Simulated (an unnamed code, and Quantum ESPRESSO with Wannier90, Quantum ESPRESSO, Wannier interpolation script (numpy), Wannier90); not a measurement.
**FeB in the unnamed code and in Quantum ESPRESSO with Wannier90**

Aim: run one cell of FeB through two programs and see how far the Hall conductivities agree.

Method: PBE, plane waves, spinors with spin–orbit coupling; Wannier interpolation, in the unnamed code, and Quantum ESPRESSO with Wannier90.

## 1. The structure

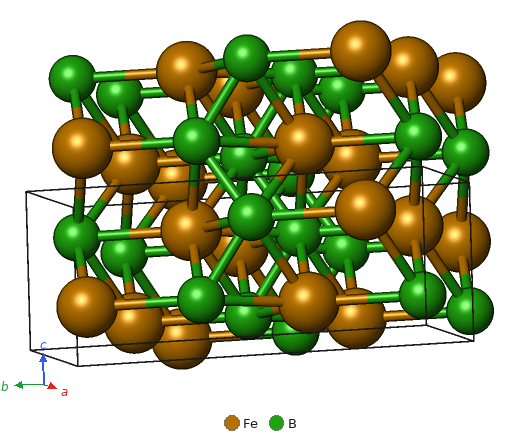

The cell as given, from a free direction (iron orange, boron green). 2×1×2 cells are drawn. This picture shows the conventional cell, with its axes. Some periodic images of atoms are drawn too.

As a file:

```cif
data_structure
_symmetry_space_group_name_H-M 'P 1'
_symmetry_Int_Tables_number 1
_cell_length_a 4.0606
_cell_length_b 4.0606
_cell_length_c 2.9208
_cell_angle_alpha 90.000
_cell_angle_beta 90.000
_cell_angle_gamma 138.082
_cell_volume 32.17
loop_
_atom_site_label
_atom_site_type_symbol
_atom_site_fract_x
_atom_site_fract_y
_atom_site_fract_z
_atom_site_occupancy
Fe1 Fe 0.85423 0.14577 0.75000 1
Fe2 Fe 0.14577 0.85423 0.25000 1
B3 B 0.56661 0.43339 0.75000 1
B4 B 0.43339 0.56661 0.25000 1
```

The cell is taken from the Materials Project. The cell comes from a database of computed structures and need not be a phase that has been made.

## 2. The state with spin–orbit coupling, the unnamed code

Without spin–orbit coupling the anomalous Hall conductivity of a collinear magnet vanishes, so the run uses two-component states. It also sets the energy scale for the windows of the Wannier step. With the coupling on, the direction of the moments lowers the symmetry and decides which components may be finite. A path through the zone is solved too, as a test for the model.

Starting order: parallel moments, majority spin along (0.00, 0.00, 1.00).

Input file input.yaml:

```yaml
crystal:
  lattice:
    - [1.45245122, -3.79189529, 0.0]
    - [1.45245122, 3.79189529, 0.0]
    - [0.0, 0.0, 2.92077102]
  atoms:
    - { symbol: Fe, position: [0.85423014, 0.14576986, 0.75], spin: 2.8, spin_axis: [0.0, 0.0, 1.0] }
    - { symbol: Fe, position: [0.14576986, 0.85423014, 0.25], spin: 2.8, spin_axis: [0.0, 0.0, 1.0] }
    - { symbol: B, position: [0.56660974, 0.43339026, 0.75] }
    - { symbol: B, position: [0.43339026, 0.56660974, 0.25] }
kpoints:
  mp_grid: { grid: [8, 8, 7] }
  band_path:
    path:
      - [0.0, 0.0, 0.0]
      - [-0.5, 0.5, 0.0]
      - [-0.2866800947, 0.7133199053, 0.0]
      - [0.2866800947, 0.2866800947, 0.0]
      - [0.0, 0.0, 0.0]
      - [0.0, 0.0, 0.5]
    npoints: 15
scf:
  occupations: { method: fermi_dirac, width: 0.05 }
  n_extra_bands: 32
  max_iter: 120
hamiltonian:
  xc: pbe
  pseudopotentials: { kind: nc_fr }
magnetization:
  noncollinear: true
  spin_orbit: true
basis:
  ecutwfc: 980.0
output:
  write_bands: true
  eigenvalues: true
checkpoint:
  write: ck
```

Run with:

```sh
$ dft run input.yaml --threads 4 --pin off --max-ram 9216MiB --backend cpu --events-out ev --progress --plain --runs-dir out
```

Numbers of over 12 decimals in the logs are rounded to 6 here.

Log:

```text
Warning: basis.ecutwfc = 980 eV is below the records' recommended 1224.512381 eV, and the density's cutoff is lower with it unless basis.ecutrho_ratio is high enough to keep the records' density cutoff: compare with a run at a higher cutoff
scf.n_extra_bands = 32 over 38 filled bands (N_el = 38.0): the run solves 70 bands
Engine: dft, aarch64-unknown-linux-gnu
Pseudopotentials: kind: nc_fr
[...]
k-point 0: bands = [... 34 lower, 17.0320, 17.3259, 17.3490, 17.6775, 17.8898, 18.2826, 18.9267, 19.2302, ... 28 higher]
  k-point 1: bands = [... 34 lower, 16.9489, 16.9728, 17.5939, 17.9248, 18.0639, 18.4147, 18.9293, 19.4267, ... 28 higher]
  k-point 2: bands = [... 34 lower, 16.9657, 17.1242, 18.0607, 18.4038, 18.5927, 18.6131, 18.9942, 19.8310, ... 28 higher]
  k-point 83: bands = [... 34 lower, 16.7064, 16.9658, 17.2139, 17.7644, 17.8219, 17.9427, 18.4561, 18.7223, ... 28 higher]
[key lines of the parts left out:]
SCF converged after 15 iterations
Magnetization: |M| = 3.2386 μB,  M = (-0.0000, +0.0000, +3.2386) μB
Free energy (F): -6981.536963 eV
Fermi energy:    18.456789 eV
```

Wall time 76 s (4 threads of Arm Neoverse V1, shared host); peak memory 1.2 GiB.

This step gave:

- Fermi energy: 18.46 eV
- magnetization: 3.239 μB

The run ends ferromagnetic, in the typed pattern.

The cutoff lies under the one recommended for these potentials, to save time; total energies need not be converged at it.

## 3. Overlaps and projections

Hall sums need up to millions of k-points, far too many to solve directly. Wannier functions carry the Hamiltonian from a coarse mesh to any point. States in the frozen window are kept exactly on the mesh, and the wide outer window gives the s and p orbitals states to project on.

Trial orbitals: Fe 4s, Fe 4p, Fe 3d, B 2s and B 2p (52 spinor functions). The windows are counted from the Fermi energy of the run before: outer to 48.0 eV above it, frozen to 3.0 eV.

input.yaml, the sections that differ from step 2:

```yaml
kpoints:
  mp_grid: { grid: [8, 8, 7] }
checkpoint:
  read: ck
  post_process_only: true
output:
  wannier:
    kmesh: [5, 5, 5]
    projections:
      - { species: Fe, l: s, shell: 4 }
      - { species: Fe, l: p, shell: 4 }
      - { species: Fe, l: d, shell: 3 }
      - { species: B, l: s, shell: 2 }
      - { species: B, l: p, shell: 2 }
    seedname: w
    disentanglement:
      window: [4.35, 66.46]
      frozen_window: [4.35, 21.46]
      conv_tol: 1.0e-07
      mix: 1.0
    minimise: true
    conv_tol: 1.0e-05
    max_iter: 1500
    write_tb: true
    ahc: { kmesh: [15, 15, 15], sigma_tolerance_s_per_cm: 50.0 }
# crystal, scf, hamiltonian, magnetization, basis: as in step 2
```

Log:

```text
[...]
Fe: the file doesn't list 4p, so it is added from the neutral free atom
[...]
Crystal: 4 atoms, lattice volume = 32.173 Å³
Basis set: ecut = 980 eV, 2283 PW (Γ)
Bands: 70, of which v1, the nominal top of the filled ones, is band 38 counted from 1 (37 counted from 0)
Symmetry: 4 space group operations + 4 with time reversal
[...]
k-points: 84 of 448 (time reversal used)
[...]
WARN: <dir> 364 periodic images of 364 elements of H(R) lie 4.88e-4 to 1.95e-3 Å beyond their element's nearest image, near the 9.77e-4 Å window within which an element is shared among its images; whether they share it moves the interpolated H(k) by 1.7e-3 eV (Frobenius norm, root mean square over the Brillouin zone); at the model's own mesh points H(k) does not change
[key lines of the parts left out:]
Magnetization: |M| = 3.2386 μB,  M = (+0.0000, +0.0000, +3.2386) μB
Free energy (F): -6981.536963 eV
Fermi energy:    18.456789 eV
```

Elapsed: 6.7 min, on 4 threads; peak memory 1.5 GiB.

This step gave:

```
gauge-invariant spread                         : 25.51 Å²
total spread                                   : 28.25 Å²
line searches of the spread                    : 28
subspace iterations                            : 501
mean miss of frozen states between mesh points : 0.003463 eV
```

The run warns that some states missed the solver's threshold; the test on the path below shows whether that reached the model.

## 4. Interpolation on dense meshes

The Berry curvature peaks sharply where spin–orbit coupling splits states near the Fermi energy, so the sum is repeated on finer meshes, and a temperature smooths the occupation step.

A script picks the subspace from the projections, lowers the spread by a short descent, and takes spin and orbital operators from the orthonormalised projections. Pairs of states closer than 0.02 eV are damped in the spin and orbital sums (the key broadening serves the optics alone). Meshes are rounded to multiples of the Wannier mesh, and the results are averaged over the point group, which imposes its zeros and equalities. The tops of the windows are set anew from the energies on the Wannier mesh. The key l_leaves_out drops the listed p shells from the orbital operator. Vectors are given as (σ_yz, σ_zx, σ_xy). The axis is that of the majority spin, which the programs print as a positive magnetization (up less down electrons); the magnetic moment of electrons points against their spin, so papers that count along it give the other sign.

Input file berry.in:

```
seed = w
model = projections
fermi_energy = 18.45679
temperature = 300
threads = 4
electrons = 22
moments = 0.000 0.000 1.614  0.000 -0.000 1.614  0.000 0.000 0.131  -0.000 -0.000 0.131
meshes = 15 15 15  30 30 30  45 45 45
reduce_mesh = true
outer_window = 4.35 65.46
frozen_window = 4.35 21.46
subspace_iterations = 15
spread_steps = 150
start = atomic
l_leaves_out = 3 4  # p shells of the metals
broadening = 0.05
plane = -0.0 -0.5 -0.5  0 1 0  0 0 1
plane_points = 61
node_window = 0.2
node_mesh = 10
tight_binding_limit = true
bands_file = bands.tsv
path = 0 0 0  -0.5 0.5 0  -0.28668009 0.71331991 0  0.28668009 0.28668009 0  0 0 0  0 0 0.5
check_window = 1.5
```

Run with:

```sh
$ python berry.py berry.in
```

Log:

```text
Wannier interpolation of Berry-phase quantities

 bands 114, functions 52, k-points 125 (5 5 5), neighbours 8
 states in the outer window: 88 to 97; frozen: 27 to 29
 subspace: Omega_I = 26.9760 A^2 after 15 iterations; least singular value of the projections 7.61e-02; spread descent 150 steps; share on the trial orbitals 0.9933
 total spread 35.9791 A^2
   n      centre (A)                     spread (A^2)
   1    1.1762   -2.2110    2.3555     0.8691
   2    1.3122   -2.2324    2.3049     0.8074
   3    1.7201    2.2176    0.8973     0.8650
   4    1.6622    2.1877    0.8785     0.8622
   5    1.4264   -2.4391    1.8170     0.7673
   6    1.4236   -2.4910    1.6125     0.8575
[...]
sums are averaged over 8 operations of the point group (4 with time reversal)
 Fermi level of the model for 22 electrons at 300 K: 18.4729 eV (+16 meV from the typed one)

 bands on the path within 1.5 eV of the Fermi level: miss against the run's own, r.m.s. 4.9 meV, largest 35 meV (1228 levels)
 model ready after 110 s

 anomalous Hall conductivity at the Fermi level (S/cm)
   mesh            T = 0: yz          zx          xy    |  T: yz          zx          xy       seconds   points summed
   15   15   15          0.0         0.0      -338.8  |         0.0         0.0      -394.5      11.0      3375
   30   30   30          0.0         0.0      -435.5  |         0.0         0.0      -346.1      13.3      6500
   45   45   45          0.0         0.0      -389.2  |         0.0         0.0      -336.3      30.5     15625
 mesh 15 15 15: spin Hall z:xy x:yz y:zx     -80.2     435.0      30.0; orbital    2914.3    2226.3    2276.4; Nernst   0.000   0.000  -0.535
 mesh 30 30 30: spin Hall z:xy x:yz y:zx     -62.2     494.6      96.4; orbital    2936.3    2085.4    2682.3; Nernst   0.000   0.000   1.070
 mesh 45 45 45: spin Hall z:xy x:yz y:zx     -66.2     439.9     108.4; orbital    2937.8    2047.3    2585.8; Nernst   0.000   0.000   0.542
 without the off-diagonal position elements, mesh 30 30 30, at T:         0.0         0.0      -344.9
 largest part removed by the averaging on the shifted mesh 15 15 15 (noise of model and mesh): ahc 18, shc 108, ohc 41

 at the Fermi level, T = 300 K: states below 22.000, density of states 2.426 /eV a cell
 anomalous Nernst conductivity yz zx xy (A/(m K)):     0.000     0.000     0.542
 plasma energies xx yy zz (eV):    4.937    4.734    5.757
 spin moment of the model (muB):    0.000    0.000    3.266
 orbital moment about the atoms (muB):   0.0000   0.0000   0.0579
 spin Hall conductivity ((hbar/e) S/cm); rows current, columns field
   x         0.0        0.0        0.0
             0.0        0.0      439.9
             0.0      364.4        0.0
   y         0.0        0.0     -460.2
             0.0        0.0        0.0
           108.4        0.0        0.0
   z         0.0      -66.2        0.0
            24.4        0.0        0.0
             0.0        0.0        0.0
 orbital (atom-centred) Hall conductivity ((hbar/e) S/cm); rows current, columns field
   x         0.0        0.0        0.0
             0.0        0.0     2047.3
             0.0    -1854.5        0.0
   y         0.0        0.0    -2263.6
             0.0        0.0        0.0
          2585.8        0.0        0.0
   z         0.0     2937.8        0.0
         -1664.6        0.0        0.0
             0.0        0.0        0.0
[...]
curvature map on 61 x 61 points: largest |Omega| x y z (A^2)       11.5       72.6       31.3

 touching points of neighbouring bands within 0.2 eV: 31 found (38 s; the search isn't exhaustive)
    k (fractional)              lower band  E-EF (eV)  Chern number
  -0.4101  -0.4840  -0.0005       22      -0.003 line or unresolved
  -0.4869   0.3024   0.1528       23       0.112 line or unresolved
  -0.2880   0.2874  -0.0821       24       0.154       -1
   0.3001  -0.4834   0.1554       23       0.117 line or unresolved
   0.2858  -0.2863  -0.0809       24       0.151       -1
  -0.0012  -0.4987  -0.2995       21       0.078 line or unresolved
   0.4991   0.0010  -0.3008       21       0.082 line or unresolved
   0.0003   0.4985   0.2996       21       0.078 line or unresolved
   0.4968   0.0039   0.3007       21       0.081 line or unresolved
  -0.4227  -0.3647   0.1667       23       0.057 line or unresolved
  -0.1043  -0.0995  -0.1581       22      -0.159 line or unresolved
  -0.2338   0.2254   0.0002       23      -0.008 line or unresolved
   0.2149  -0.2460   0.0002       23       0.026 line or unresolved
  -0.2328   0.4204  -0.0001       23       0.115 line or unresolved
   0.2627  -0.3825  -0.1768       23      -0.029       -1
   0.2087  -0.2535   0.0003       23       0.062 line or unresolved
   0.2261  -0.2329   0.0003       23      -0.009 line or unresolved
  -0.2437   0.2171   0.0007       23       0.016 line or unresolved
   0.2439  -0.2169   0.0006       23       0.017 line or unresolved
  -0.2281   0.2308   0.0001       23      -0.011 line or unresolved
  -0.2304   0.2285   0.0001       23      -0.011 line or unresolved
   0.4992   0.4977  -0.3756       24      -0.150 line or unresolved
  -0.2232   0.2361   0.0001       23      -0.004 line or unresolved
  -0.3008   0.4844  -0.1538       23       0.115 line or unresolved
   0.4832  -0.2997  -0.1551       23       0.116 line or unresolved
  -0.3827  -0.3839  -0.2018       22       0.068 line or unresolved
  -0.4860   0.3016  -0.1553       23       0.115 line or unresolved
   0.4885  -0.3035   0.1525       23       0.111 line or unresolved
   0.1221   0.1311  -0.1808       23       0.184 line or unresolved
   0.3642   0.4231   0.1674       23       0.059 line or unresolved
   0.2982  -0.4443   0.0001       23       0.162 line or unresolved

 done after 230 s
```

It took 3.8 min on 4 threads; peak memory 1.1 GiB; 7.4 min of CPU time.

The model follows the run's bands within 1.5 eV of the Fermi energy to 4.9 meV r.m.s. and 35 meV at worst, inside the 50 and 400 meV that were set as limits.

On the meshes from coarse to fine the Hall conductivity along the spin axis at 300 K reads -394, -346 and -336 S/cm. The last step changes it by about 3 %.

On the meshes from coarse to fine the spin Hall component z:xy at 300 K reads -80, -62 and -66 (hbar/e) S/cm. The last step changes it by about 6 %.

T = 300 K, mesh [45, 45, 45]. Table of anomalous Hall conductivity, xy by shift of the Fermi energy, zero at the neutral filling:

| shift of the Fermi energy (eV) | anomalous Hall conductivity, xy (S/cm) |
| --- | --- |
| -1.4 | -1256 |
| -1.2 | -1682 |
| -1.0 | -566 |
| -0.8 | -378 |
| -0.6 | -490 |
| -0.4 | -350 |
| -0.2 | -234 |
| 0.0 | -336 |
| 0.2 | -598 |
| 0.4 | -228 |
| 0.6 | -329 |
| 0.8 | -179 |
| 1.0 | -98.7 |
| 1.2 | -203 |
| 1.4 | -363 |

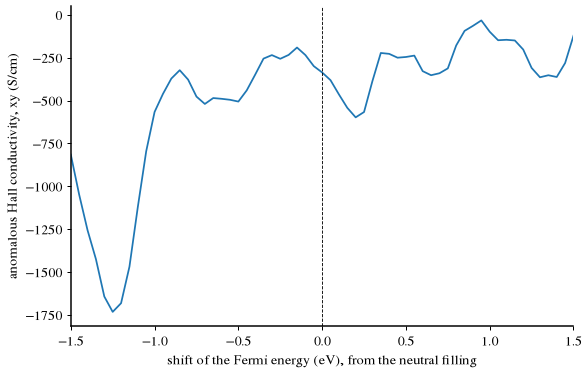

Anomalous Hall conductivity, xy, plotted against shift of the Fermi energy.

T = 300 K, mesh [45, 45, 45]. Table of spin Hall conductivity, z:xy by shift of the Fermi energy, zero at the neutral filling:

```
shift of the Fermi energy (eV)  spin Hall conductivity, z:xy ((hbar/e) S/cm)
                         -1.50                                          -416
                         -1.25                                          -500
                         -1.00                                           -82
                         -0.75                                          -5.2
                         -0.50                                          43.7
                         -0.25                                          19.1
                          0.00                                         -66.2
                          0.25                                         -40.6
                          0.50                                           170
                          0.75                                           148
                          1.00                                           196
                          1.25                                           211
                          1.50                                           210
```

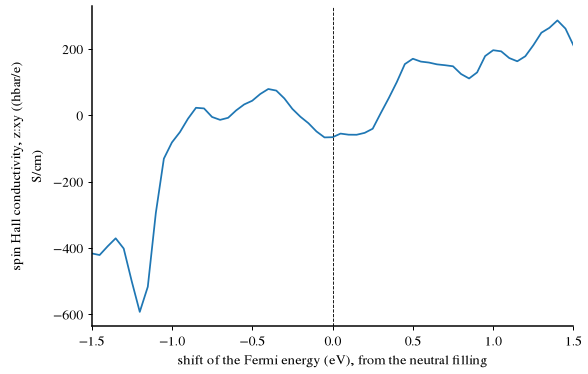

Spin Hall conductivity, z:xy against shift of the Fermi energy.

## 5. SCF on spinors, Quantum ESPRESSO

The second program starts from the same cell and the same pattern of moments (typed as fractions of the valence charge, somewhat larger).

Starting order: parallel moments, majority spin along (0.00, 0.00, 1.00).

Input file scf.in:

```
&control
  calculation = 'scf', prefix = 'w', outdir = './tmp', pseudo_dir = './pseudo'
/
&system
  ibrav = 0, nat = 4, ntyp = 2
  ecutwfc = 77
  occupations = 'smearing', smearing = 'fd', degauss = 0.003675
  nbnd = 71
  noncolin = .true., lspinorb = .true.
  starting_magnetization(1) = 0.262, angle1(1) = 0.0000, angle2(1) = 0.0000
/
&electrons
  conv_thr = 1e-09, mixing_beta = 0.4, mixing_mode = 'plain', electron_maxstep = 100
/
CELL_PARAMETERS angstrom
 1.45245122 -3.79189529 0.00000000
 1.45245122 3.79189529 0.00000000
 0.00000000 0.00000000 2.92077102
ATOMIC_SPECIES
 Fe 1.0 Fe.upf
 B 1.0 B.upf
ATOMIC_POSITIONS crystal
 Fe 0.85423014 0.14576986 0.75000000
 Fe 0.14576986 0.85423014 0.25000000
 B 0.56660974 0.43339026 0.75000000
 B 0.43339026 0.56660974 0.25000000
K_POINTS automatic
 8 8 7 0 0 0
```

Run with:

```sh
$ OMP_NUM_THREADS=1 mpirun -n 4 pw.x -nk 4 -in scf.in > scf.out
```

Log:

```text
[excerpt: banner, timings and solver notes left out]
Program PWSCF v.7.5 starts
     bravais-lattice index     =            0
     lattice parameter (alat)  =       7.6733  a.u.
     unit-cell volume          =     217.1111 (a.u.)^3
     number of atoms/cell      =            4
     number of atomic types    =            2
     number of electrons       =        38.00
     number of Kohn-Sham states=           71
[...]
Called by *egterg:
     Called by h_psi:
     General routines
     Parallel routines
=------------------------------------------------------------------------------=
   JOB DONE.
=------------------------------------------------------------------------------=
=------------------------------------------------------------------------------=
   JOB DONE.
=------------------------------------------------------------------------------=
[key lines of the parts left out:]
total magnetization       =     0.00     0.00     3.24 Bohr mag/cell
!    total energy              =    -513.15039531 Ry
the Fermi energy is    18.4560 ev
convergence has been achieved in  13 iterations
```

Hardware: 4 MPI ranks.

Numbers from this step:

```yaml
fermi_energy: 18.46 eV
magnetization: 0, 0, 3.24 μB
absolute_magnetization: 3.62 μB
```

The run ends ferromagnetic, in the typed pattern.

(Continued in part 2 of 2.)

[Logs and program files are shortened in this print: banners, set-up blocks, solver, clock and traceback lines can be left out without a mark of their own.]

[Logs are printed without paths, hosts, clocks, repeated set-up lines and the standing remarks that a program may print on its own settings, such as how far it seeks lower states.]

[Hosts, paths, dates, database ids (printed as entryN), source tags and the programs' standing remarks are cut or masked in the printed files.]

[Where a cell is said to come from a database of computed structures, the database is the Materials Project.]

[Lattice constants of own cells that a recipe calls measured were typed without a cited source.]
